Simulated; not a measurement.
**CaSi2(001) (R-3m bulk, slab 15 Å thick): relaxation and tunnelling images**

Aim: relax CaSi2(001) (R-3m bulk, slab 15 Å thick), then simulate its STM images at several biases.

Computed with an electronic-structure code (DFT PBE, scalar-relativistic, plane waves, PAW, unless a step's input says otherwise).

## (1) The structure to begin with

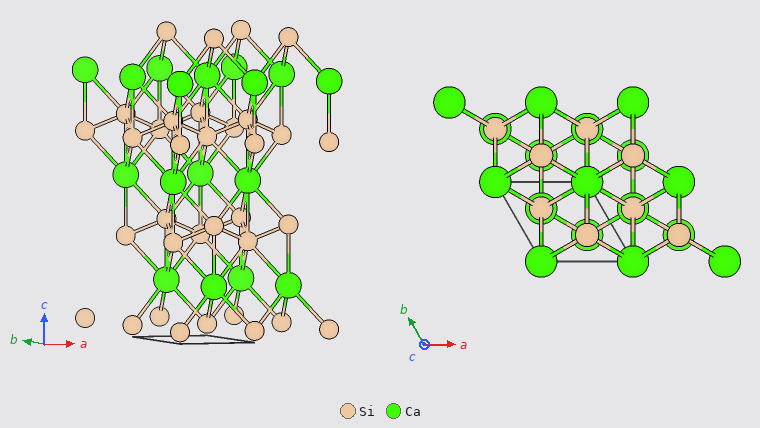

Start, viewed from the side (left, normal up) and from above (right); silicon light orange, calcium green; 2×2 surface cells, with atoms on the cell's edges repeated; the outline under the slab is one cell, and the vacuum is left out.

Structure file:

```cif
data_structure
_symmetry_space_group_name_H-M 'P-3m1'
_symmetry_Int_Tables_number 164
_cell_length_a 3.8383
_cell_length_b 3.8383
_cell_length_c 34.8799
_cell_angle_alpha 90.000
_cell_angle_beta 90.000
_cell_angle_gamma 120.000
_cell_volume 445.02
loop_
_atom_site_label
_atom_site_type_symbol
_atom_site_symmetry_multiplicity
_atom_site_Wyckoff_symbol
_atom_site_fract_x
_atom_site_fract_y
_atom_site_fract_z
_atom_site_occupancy
Si1 Si 2 d 0.66667 0.33333 0.28670 1
Ca1 Ca 2 d 0.33333 0.66667 0.34867 1
Si2 Si 2 c 0.00000 0.00000 0.41063 1
Si3 Si 2 d 0.33333 0.66667 0.43803 1
Ca2 Ca 1 b 0.00000 0.00000 0.50000 1
```

Slab cut from the bulk at the bulk's listed lattice constants, lower half held.

## (2) Relaxing the atoms

input.yaml reads:

```yaml
crystal:
  lattice:
    - [3.83826147, 0.0, 0.0]
    - [-1.91913073, 3.32403194, 0.0]
    - [0.0, 0.0, 34.8799322882]
  atoms:
    - { symbol: Si, position: [0.0, 0.0, 0.2866978043] }
    - { symbol: Ca, position: [0.66666667, 0.33333333, 0.3486661802] }
    - { symbol: Si, position: [0.33333333, 0.66666667, 0.410634556] }
    - { symbol: Si, position: [0.66666667, 0.33333333, 0.4380316241] }
    - { symbol: Ca, position: [0.33333333, 0.66666667, 0.5] }
    - { symbol: Si, position: [0.0, 0.0, 0.5619683759] }
    - { symbol: Si, position: [0.33333333, 0.66666667, 0.589365444] }
    - { symbol: Ca, position: [0.0, 0.0, 0.6513338198] }
    - { symbol: Si, position: [0.66666667, 0.33333333, 0.7133021957] }
basis:
  ecutwfc: 420.0
  fft_grid_basis: typed
kpoints:
  mp_grid: { grid: [9, 9, 1] }
hamiltonian:
  xc: pbe
  pseudopotentials: { kind: paw }
scf:
  occupations: { method: gaussian, width: 0.1 }
output:
  forces: true
  eigenvalues: true
efield:
  axis: 3
  dipole_correction: true
  ramp_width: 0.04
relax:
  adjacent_minimum: "off"
  f_tol: 0.04
  max_steps: 40
  constraints: [{ sites: [0, 1, 2, 3] }]
```

Launch:

```
> dft run input.yaml --threads 1 --pin off --max-ram 2211MiB --backend cpu --events-out ev --progress --plain --runs-dir out
```

Output:

```text
Warning: RAYON_NUM_THREADS=1 ignored (pool sized by the plan → 1); use --threads N
Engine: dft, aarch64-unknown-linux-gnu
Pseudopotentials: kind: paw
Pseudopotential: Si, paw, valence charge 4, recommended cutoff 420 eV (normal), Si.paw
Pseudopotential: Ca, paw, valence charge 10, recommended cutoff 420 eV (normal), Ca.paw
Functional definition: PBE
  parameter kappa = 0.804
  parameter beta = 0.06672455060314922
  exchange = pbe_x(kappa = kappa, mu = beta*pi^2/3)
  correlation = pbe_c(beta = beta)
Crystal: 9 atoms, lattice volume = 445.016 Å³
Basis set: ecut = 420 eV, 8685 PW (Γ), exchange–correlation on 54×54×480 points (8 copies of the dense FFT grid, shifted against one another)
Bands: 36, of which v1, the nominal top of the filled ones, is band 27 counted from 1 (26 counted from 0)
Symmetry: 6 space group operations
k-points: 12 of 81 (time reversal used)
Non-local potential: Si, projectors of the file, l = 0: 2, l = 1: 2, l = 2: 2
Non-local potential: Ca, projectors of the file, l = 0: 3, l = 1: 2, l = 2: 2
PAW form: soft (Blöchl's): semilocal exchange-correlation on the pseudo side does not see the compensation charge
PAW one-centre angular grid: Si, 110 points (default); XC on 64 Gauss nodes
PAW one-centre angular grid: Ca, 110 points (default); XC on 64 Gauss nodes
Initial density: superposition of atomic densities (neutral atoms: chi_scale 0, normalization atom), corrected by the library's trained network
Initial wavefunctions: pseudopotential atomic-orbital guess
Functional: x = pbe(κ = 0.804, μ = 0.2195149727645171), c = pbe(β = 0.06672455060314922)
SCF iter   1: F=—  HF=-9263.958346 eV  |F-HF|=—  |Δ(HF+E_count)|=         —  Δρ=1.18e-3  dr2=2.35e-2  ethr=1.77e-3  p=0.000 e·Å  D=4.86e-14 V/Å  ΔV_dip=-0.00 eV  dr2_dipole=2.90e-9  V_vac-E_F(+/−)=5.42/5.42 eV  ⟨swp⟩=13.8  Hψ=2983  notcnv=0
efield: sawtooth ramp at fractional position 0.9800 (placed from the atoms, in the widest stretch of the axis that holds none; the zero of the levels goes with the place), width 0.0400; the density the first Hamiltonian is built on has a dipole p = 0.000 e·Å; the dipole correction subtracts the counter field D = 4.86e-14 V/Å, which shifts the + side's vacuum level by -0.00 eV against the − side's; the planar-averaged density in the ramp window peaks in size at 2.3e-6 e/Å³
preconditioner: auto → LDOS  [metal: Δε(μ)=0.038 eV  Ē_g=5.635 eV  σ=0.100 eV  W_gap=0.20  n_scr=38 (ndim 8)  ℏωp=9.6 eV  f_vac=0.462  D(μ)=10.59/eV (n_scr^D=76)  β→1.0]
SCF iter   2: F=—  HF=-9263.961470 eV  |F-HF|=—  |Δ(HF+E_count)|=   3.12e-3  Δρ=5.44e-4  dr2=9.06e-3  ethr=4.35e-5  p=0.000 e·Å  D=5.32e-6 V/Å  ΔV_dip=-0.00 eV  dr2_dipole=2.41e-7  V_vac-E_F(+/−)=5.35/5.35 eV  ⟨swp⟩=2.7  Hψ=786  notcnv=0
SCF iter   3: F=—  HF=-9263.961333 eV  |F-HF|=—  |Δ(HF+E_count)|=   1.38e-4  Δρ=2.85e-4  dr2=2.69e-3  ethr=1.68e-5  p=0.000 e·Å  D=3.12e-6 V/Å  ΔV_dip=-0.00 eV  dr2_dipole=1.01e-7  V_vac-E_F(+/−)=5.34/5.34 eV  ⟨swp⟩=2.5  Hψ=666  notcnv=0
SCF iter   4: F=—  HF=-9263.961129 eV  |F-HF|=—  |Δ(HF+E_count)|=   2.04e-4  Δρ=1.43e-4  dr2=5.20e-4  ethr=4.98e-6  p=0.000 e·Å  D=1.11e-6 V/Å  ΔV_dip=-0.00 eV  dr2_dipole=2.17e-8  V_vac-E_F(+/−)=5.32/5.32 eV  ⟨swp⟩=2.4  Hψ=660  notcnv=0
iter 5 did not close the SCF: its close was put off for the readings that it lacked (scf_convergence_deferred on its scf_iter line)
SCF iter   5: F=-9263.961076 eV  HF=-9263.961097 eV  |F-HF|=2.14e-5  |Δ(HF+E_count)|=   3.20e-5  Δρ=4.88e-5  dr2=3.68e-5  ethr=9.62e-7  p=0.000 e·Å  D=2.19e-7 V/Å  ΔV_dip=-0.00 eV  dr2_dipole=5.85e-9  V_vac-E_F(+/−)=5.32/5.32 eV  ⟨swp⟩=2.0  Hψ=578  notcnv=0
SCF iter   6: F=-9263.961093 eV  HF=-9263.961099 eV  |F-HF|=6.77e-6  |Δ(HF+E_count)|=   2.23e-6  Δρ=2.32e-5  dr2=1.09e-5  ethr=6.81e-8  p=-0.000 e·Å  D=-3.32e-9 V/Å  ΔV_dip=0.00 eV  dr2_dipole=5.52e-10  V_vac-E_F(+/−)=5.32/5.32 eV  ⟨swp⟩=12.2  Hψ=2467  notcnv=0
SCF 1 converged in 6 iterations: F = -9263.961093 eV  dr2 = 1.09e-5
relax step   1: F+E_penalty+E_count = -9263.96109250 eV  Δ(F+E_penalty+E_count) = +0.000e0 eV  max|allowed force component| = 2.533e-1 eV/Å  Δτ_max = 0.0000 Å  (6 SCF iters, dr2 threshold 4.00e-5 eV, accepted)
Initial density: handed on by an earlier stage of this run
Initial wavefunctions: those handed on with the density
iter 1 solved again at ethr=1.39e-4 eV; its pass at ethr=3.10e-3 eV (dr2=7.50e-2 eV) is discarded
SCF iter   1: F=—  HF=-9263.974688 eV  |F-HF|=—  |Δ(HF+E_count)|=         —  Δρ=1.44e-3  dr2=7.80e-2  ethr=1.39e-4  p=-0.000 e·Å  D=-1.89e-8 V/Å  ΔV_dip=0.00 eV  dr2_dipole=3.77e-2  V_vac-E_F(+/−)=5.33/5.33 eV  ⟨swp⟩=1.9  Hψ=1596  notcnv=0  defer=25
efield: sawtooth ramp at fractional position 0.9800 (handed on by an earlier solve), width 0.0400; the density the first Hamiltonian is built on has a dipole p = -0.000 e·Å; the dipole correction subtracts the counter field D = -1.89e-8 V/Å, which shifts the + side's vacuum level by +0.00 eV against the − side's; the planar-averaged density in the ramp window peaks in size at 7.1e-8 e/Å³
preconditioner: auto → LDOS  [metal: Δε(μ)=0.048 eV  Ē_g=5.625 eV  σ=0.100 eV  W_gap=0.26  n_scr=38 (ndim 8)  ℏωp=9.6 eV  f_vac=0.457  D(μ)=9.86/eV (n_scr^D=64)  β→1.0]
SCF iter   2: F=—  HF=-9263.970254 eV  |F-HF|=—  |Δ(HF+E_count)|=   4.43e-3  Δρ=8.14e-4  dr2=3.57e-2  ethr=1.39e-4  p=0.001 e·Å  D=3.63e-4 V/Å  ΔV_dip=-0.01 eV  dr2_dipole=1.44e-2  V_vac-E_F(+/−)=5.31/5.32 eV  ⟨swp⟩=2.0  Hψ=515  notcnv=0  defer=25
SCF iter   3: F=—  HF=-9263.969293 eV  |F-HF|=—  |Δ(HF+E_count)|=   9.61e-4  Δρ=3.88e-4  dr2=9.27e-3  ethr=6.62e-5  p=0.001 e·Å  D=2.28e-4 V/Å  ΔV_dip=-0.01 eV  dr2_dipole=3.45e-3  V_vac-E_F(+/−)=5.32/5.32 eV  ⟨swp⟩=1.4  Hψ=433  notcnv=0  defer=25
SCF iter   4: F=—  HF=-9263.969037 eV  |F-HF|=—  |Δ(HF+E_count)|=   2.56e-4  Δρ=2.41e-4  dr2=1.76e-3  ethr=1.72e-5  p=0.000 e·Å  D=8.43e-5 V/Å  ΔV_dip=-0.00 eV  dr2_dipole=3.27e-4  V_vac-E_F(+/−)=5.32/5.32 eV  ⟨swp⟩=1.5  Hψ=413  notcnv=0  defer=25
SCF iter   5: F=—  HF=-9263.968894 eV  |F-HF|=—  |Δ(HF+E_count)|=   1.42e-4  Δρ=6.78e-5  dr2=1.13e-4  ethr=3.25e-6  p=0.000 e·Å  D=6.43e-6 V/Å  ΔV_dip=-0.00 eV  dr2_dipole=1.95e-6  V_vac-E_F(+/−)=5.32/5.32 eV  ⟨swp⟩=2.0  Hψ=503  notcnv=0  defer=25
SCF iter   6: F=—  HF=-9263.968898 eV  |F-HF|=—  |Δ(HF+E_count)|=   3.63e-6  Δρ=3.70e-5  dr2=1.03e-5  ethr=2.10e-7  p=-0.000 e·Å  D=-5.52e-5 V/Å  ΔV_dip=0.00 eV  dr2_dipole=9.75e-8  V_vac-E_F(+/−)=5.33/5.32 eV  ⟨swp⟩=2.0  Hψ=656  notcnv=0  defer=25
iter 7 did not close the SCF: its close was put off until two iterations running show no level that it waits for move by more than its bar (scf_convergence_deferred on its scf_iter line)
SCF iter   7: F=-9263.968895 eV  HF=-9263.968896 eV  |F-HF|=1.49e-6  |Δ(HF+E_count)|=   1.48e-6  Δρ=9.11e-6  dr2=1.51e-6  ethr=7.43e-9  p=-0.000 e·Å  D=-8.14e-5 V/Å  ΔV_dip=0.00 eV  dr2_dipole=7.16e-7  V_vac-E_F(+/−)=5.33/5.32 eV  ⟨swp⟩=15.1  Hψ=2293  notcnv=0
SCF iter   8: F=-9263.968896 eV  HF=-9263.968896 eV  |F-HF|=8.29e-8  |Δ(HF+E_count)|=   2.80e-7  Δρ=2.77e-6  dr2=1.45e-7  ethr=2.80e-9  p=-0.000 e·Å  D=-1.06e-4 V/Å  ΔV_dip=0.00 eV  dr2_dipole=4.41e-9  V_vac-E_F(+/−)=5.33/5.32 eV  ⟨swp⟩=3.1  Hψ=1324  notcnv=0
SCF 2 converged in 8 iterations: F = -9263.968896 eV  dr2 = 1.45e-7
relax step   2: F+E_penalty+E_count = -9263.96889640 eV  Δ(F+E_penalty+E_count) = -7.804e-3 eV  max|allowed force component| = 5.446e-2 eV/Å  Δτ_max = 0.0905 Å  (8 SCF iters, dr2 threshold 4.01e-6 eV, accepted)
SCF iter   1: F=—  HF=-9263.969457 eV  |F-HF|=—  |Δ(HF+E_count)|=         —  Δρ=2.04e-4  dr2=1.99e-3  ethr=3.01e-5  p=-0.000 e·Å  D=-1.06e-4 V/Å  ΔV_dip=0.00 eV  dr2_dipole=5.28e-4  V_vac-E_F(+/−)=5.33/5.32 eV  ⟨swp⟩=2.1  Hψ=832  notcnv=0  defer=30
efield: sawtooth ramp at fractional position 0.9800 (handed on by an earlier solve), width 0.0400; the density the first Hamiltonian is built on has a dipole p = -0.000 e·Å; the dipole correction subtracts the counter field D = -1.06e-4 V/Å, which shifts the + side's vacuum level by +0.00 eV against the − side's; the planar-averaged density in the ramp window peaks in size at 1.2e-7 e/Å³
preconditioner: auto → LDOS  [metal: Δε(μ)=0.040 eV  Ē_g=5.623 eV  σ=0.100 eV  W_gap=0.22  n_scr=38 (ndim 8)  ℏωp=9.6 eV  f_vac=0.458  D(μ)=10.26/eV (n_scr^D=76)  β→1.0]
SCF iter   2: F=—  HF=-9263.969358 eV  |F-HF|=—  |Δ(HF+E_count)|=   9.81e-5  Δρ=9.73e-5  dr2=4.40e-4  ethr=3.68e-6  p=-0.001 e·Å  D=-2.19e-4 V/Å  ΔV_dip=0.01 eV  dr2_dipole=1.60e-4  V_vac-E_F(+/−)=5.33/5.32 eV  ⟨swp⟩=1.8  Hψ=560  notcnv=0  defer=25
SCF iter   3: F=—  HF=-9263.969351 eV  |F-HF|=—  |Δ(HF+E_count)|=   7.90e-6  Δρ=6.48e-5  dr2=1.64e-4  ethr=8.14e-7  p=-0.000 e·Å  D=-1.77e-4 V/Å  ΔV_dip=0.01 eV  dr2_dipole=8.92e-5  V_vac-E_F(+/−)=5.33/5.32 eV  ⟨swp⟩=2.2  Hψ=540  notcnv=0  defer=25
SCF iter   4: F=—  HF=-9263.969348 eV  |F-HF|=—  |Δ(HF+E_count)|=   2.80e-6  Δρ=3.16e-5  dr2=3.07e-5  ethr=3.03e-7  p=-0.000 e·Å  D=-1.68e-4 V/Å  ΔV_dip=0.01 eV  dr2_dipole=8.42e-6  V_vac-E_F(+/−)=5.33/5.32 eV  ⟨swp⟩=1.1  Hψ=408  notcnv=0  defer=25
SCF iter   5: F=—  HF=-9263.969363 eV  |F-HF|=—  |Δ(HF+E_count)|=   1.48e-5  Δρ=1.84e-5  dr2=6.22e-6  ethr=5.68e-8  p=-0.000 e·Å  D=-1.31e-4 V/Å  ΔV_dip=0.00 eV  dr2_dipole=8.71e-7  V_vac-E_F(+/−)=5.33/5.32 eV  ⟨swp⟩=2.0  Hψ=507  notcnv=0  defer=25
SCF iter   6: F=—  HF=-9263.969362 eV  |F-HF|=—  |Δ(HF+E_count)|=   2.24e-7  Δρ=3.60e-6  dr2=5.77e-7  ethr=1.15e-8  p=-0.000 e·Å  D=-1.15e-4 V/Å  ΔV_dip=0.00 eV  dr2_dipole=9.33e-8  V_vac-E_F(+/−)=5.33/5.32 eV  ⟨swp⟩=2.0  Hψ=639  notcnv=0  defer=25
SCF iter   7: F=-9263.969362 eV  HF=-9263.969362 eV  |F-HF|=4.15e-8  |Δ(HF+E_count)|=   3.57e-8  Δρ=1.20e-6  dr2=5.08e-8  ethr=1.85e-10  p=-0.000 e·Å  D=-1.10e-4 V/Å  ΔV_dip=0.00 eV  dr2_dipole=2.14e-10  V_vac-E_F(+/−)=5.33/5.32 eV  ⟨swp⟩=11.7  Hψ=2067  notcnv=0
SCF 3 converged in 7 iterations: F = -9263.969362 eV  dr2 = 5.08e-8
relax step   3: F+E_penalty+E_count = -9263.96936239 eV  Δ(F+E_penalty+E_count) = -4.660e-4 eV  max|allowed force component| = 9.764e-3 eV/Å  Δτ_max = 0.0119 Å  (7 SCF iters, accepted)
SCF converged after 7 iterations
Free energy (F): -9263.969362 eV
Harris-Foulkes:  -9263.969362 eV  (|F-HF|=4.15e-8)
Internal energy: -9263.918079 eV  (E = F + TS)
E sigma→0 (E₀):  -9263.943721 eV
Entropy (-TS):   -0.051283 eV (-5.698 meV/atom)
Fermi energy:    0.351616 eV
Dipole field:    D = -0.000124 V/Å  (p = -0.000304 e·Å, saw-weighted, corrected)
Work function:   Φ+ = 5.3261 eV   Φ− = 5.3218 eV
Levels:          The Fermi level and band energies are counted from a zero that moves with the ramp; work functions are not
--- Per-component energies (eV) ---
  E_band       = -733.325133
  E_kinetic    = 1062.979346
  E_local      = -38040.663075  (includes V_loc(G=0)·N_el)
  E_nonlocal   = 345.828996
  E_hartree    = 18445.044507
  E_xc         = -736.718678
  E_vxc        = -785.544641  (∫ρ·V_xc dr)
  E_paw        = -5649.105155  (= ΣΔE_a)
  E_vpaw       = -205.984227  (= ΣTr[D̂ρ^β])
  E_aug_tail   = 0.000023  (compensation charges beyond the density's cutoff)
  E_efield     = 0.000000  (sawtooth field / dipole correction)
  E_vefield    = 0.000154  (∫n·V_field dr)
  E_ewald      = 15308.715957
  E_smearing   = -0.051283  (= −TS)
  E_closure    = -0.000000  (closes the sum)
  Σ components = -9263.969362   (vs F -9263.969362, Δ=0.00e0)
--- Forces (eV/Å), atoms counted from 1 ---
  atom   1  Si    -0.00000000     0.00000000     0.03090846
  atom   2  Ca    -0.00000000     0.00000000    -0.25422056
  atom   3  Si     0.00000000     0.00000000     0.15556434
  atom   4  Si     0.00000000    -0.00000000     0.07308847
  atom   5  Ca    -0.00000000     0.00000000    -0.00976392
  atom   6  Si    -0.00000000     0.00000000     0.00636659
  atom   7  Si     0.00000000    -0.00000000     0.00154402
  atom   8  Ca     0.00000000    -0.00000000     0.00467817
  atom   9  Si     0.00000000    -0.00000000    -0.00816480
  max |Σ_I F_I| component: 7.70e-7 eV/Å
--- Band table (eV; the first three rows and the last of 12) ---
  k-point 0: bands = ["-40.5323", "-40.3387", "-40.2830", "-21.5698", "-21.5240", "-21.5240", "-21.3861", "-21.3413", "-21.3090", "-21.3090", "-21.2566", "-21.2566", "-10.5801", "-10.4325", "-6.9584", "-6.9522", "-4.9373", "-4.1769", "-1.6898", "-1.0533", "-0.3555", "-0.3555", "-0.1893", "-0.1893", "-0.0591", "1.1870", "1.4995", "2.2005", "2.3393", "2.3393", "2.5287", "2.5287", "2.8496", "2.8496", "3.1991", "3.3669"]
  k-point 1: bands = ["-40.5308", "-40.3372", "-40.2815", "-21.5664", "-21.5413", "-21.5280", "-21.3829", "-21.3380", "-21.3261", "-21.3130", "-21.2739", "-21.2606", "-10.4319", "-10.2901", "-6.8366", "-6.8313", "-4.8098", "-4.1101", "-1.5326", "-1.3997", "-1.3551", "-0.8921", "-0.6177", "-0.4839", "-0.0083", "0.9929", "1.8205", "1.9823", "2.0395", "2.4279", "2.4485", "2.4942", "2.6117", "2.9504", "3.3430", "3.5372"]
  k-point 2: bands = ["-40.5270", "-40.3335", "-40.2778", "-21.5846", "-21.5577", "-21.5380", "-21.3748", "-21.3688", "-21.3296", "-21.3229", "-21.3172", "-21.2706", "-9.9945", "-9.8683", "-6.4936", "-6.4901", "-4.5466", "-4.1633", "-2.9868", "-2.6985", "-1.1262", "-1.1023", "-1.0196", "-0.5843", "0.0404", "0.3608", "0.8439", "0.9225", "1.4512", "1.8776", "2.2814", "2.3027", "2.6784", "2.7312", "3.2298", "3.3823"]
  k-point 11: bands = ["-40.5180", "-40.3246", "-40.2688", "-21.6248", "-21.6248", "-21.5370", "-21.4095", "-21.4080", "-21.3577", "-21.3573", "-21.3550", "-21.3092", "-7.2844", "-7.2600", "-7.2323", "-7.1663", "-5.3096", "-5.3056", "-3.9514", "-3.9171", "-1.6140", "-1.5672", "-1.5419", "-1.2671", "-0.6634", "-0.6410", "-0.4304", "-0.4221", "0.5338", "0.5349", "1.0787", "1.1062", "3.2266", "3.2477", "3.3281", "3.7200"]
--- Relaxed structure (3 steps of the walk, 3 accepted, 0 SCFs on fresh bases) ---
  F+E_penalty+E_count = -9263.96936239 eV   max|allowed force component| = 9.764e-3 eV/Å
  atoms:
    - { symbol: Si, position: [0.0, 0.0, 0.2866978043] }
    - { symbol: Ca, position: [0.6666666666666666, 0.33333333333333337, 0.34866618019999995] }
    - { symbol: Si, position: [0.33333333333333326, 0.6666666666666667, 0.410634556] }
    - { symbol: Si, position: [0.6666666666666666, 0.33333333333333337, 0.4380316241] }
    - { symbol: Ca, position: [0.33333333333333326, 0.6666666666666667, 0.5002680769370471] }
    - { symbol: Si, position: [2.3383752748114276e-19, 1.0154846610395483e-28, 0.5623160354489933] }
    - { symbol: Si, position: [0.33333333333333326, 0.6666666666666667, 0.5895381487295338] }
    - { symbol: Ca, position: [1.5800472297231167e-18, 6.861137673484727e-28, 0.653682965863897] }
    - { symbol: Si, position: [0.6666666666666666, 0.33333333333333337, 0.7151678586502843] }
```

It took 1.8 min on 1 thread of Arm Neoverse N1, shared host; peak memory 0.56 GiB.

Relaxation path:

| step | energy from step 1 (eV/cell) | largest force component (eV/Å) |
| --- | --- | --- |
| 1 | 0.0000 | 0.2533 |
| 2 | -0.0078 | 0.0545 |
| 3 | -0.0083 | 0.0098 |

Step 1 is the start.

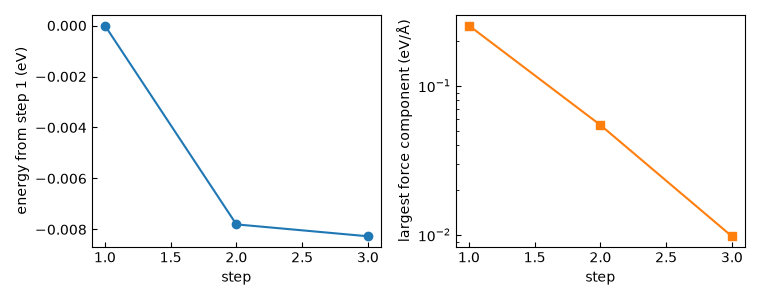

Energy and largest force along the relaxation.

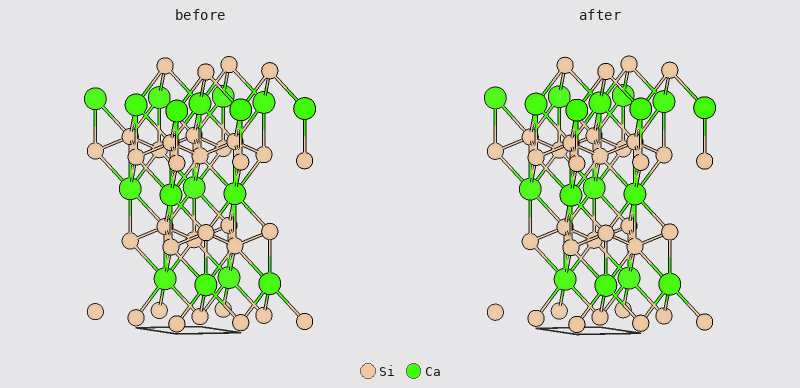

Before and after, at one scale.

The cell repeats along c, and a dipole correction in the vacuum removes the field between the copies.

Atoms 1, 2, 3, 4 (counted from 1; the input counts from 0) are held at their places.

From the log: work function 5.33 eV.

(Part 1 of 2 ends here.)
